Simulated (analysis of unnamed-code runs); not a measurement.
# Polaron hop: hole on S in Na₂S

In Na₂S (Fm3̄m) one electron was removed, and the hole traps itself on an S atom with the lattice distorted round it. The picture follows the energy (PBEsol+U, 81 atoms) while all atoms move in a straight line from the structure with the hole on one atom to that with it on another, 4.6 Å away, keeping the lowest state found at each point.

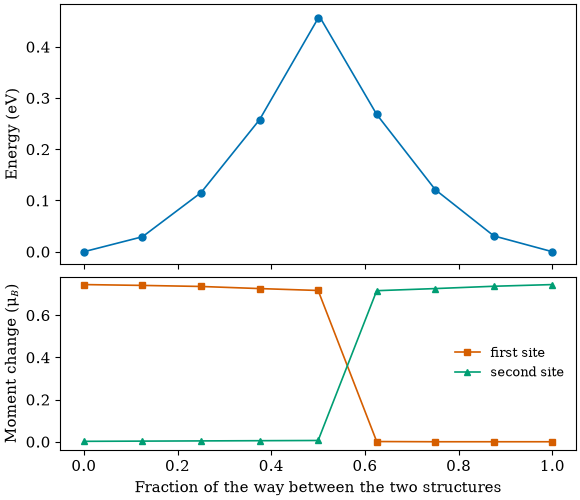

The energy rises to about 0.46 eV, where the state with the hole on the first atom crosses that with it on the second, 0.50 of the way along, and both ends are alike. At the start the hole sits on the first S atom, whose moment differs from that in the host by 0.74 μB; at the end it sits on the second. The straight line between the structures isn't the lowest path, and only a few of its points were run, so this is a rough figure for the barrier. Both the trapping and the barrier depend on the U that was chosen.

Values given without a source come from calculations.

Measured cost of this study's runs, whether or not they are used above (Na2S, 81 atoms, k-mesh 1×1×1, cutoff 420 eV), all on 4 threads of Arm Neoverse V2, shared host:

| run | level | charge | runs | wall time |
| --- | --- | --- | --- | --- |
| relaxation of atoms | PBEsol+U | 0 | 1 | 71 s |
| relaxation of atoms | PBEsol+U, spin-polarised | +1 | 2 | 9.9 to 31 min each |
| SCF, from a saved state | PBEsol+U, spin-polarised | +1 | 10 | 2.1 to 10 min each |
| SCF | PBEsol+U, spin-polarised | +1 | 1 | 3.4 min |

Each time is that of one step. Some steps read the files of earlier runs, which need not all be listed here.
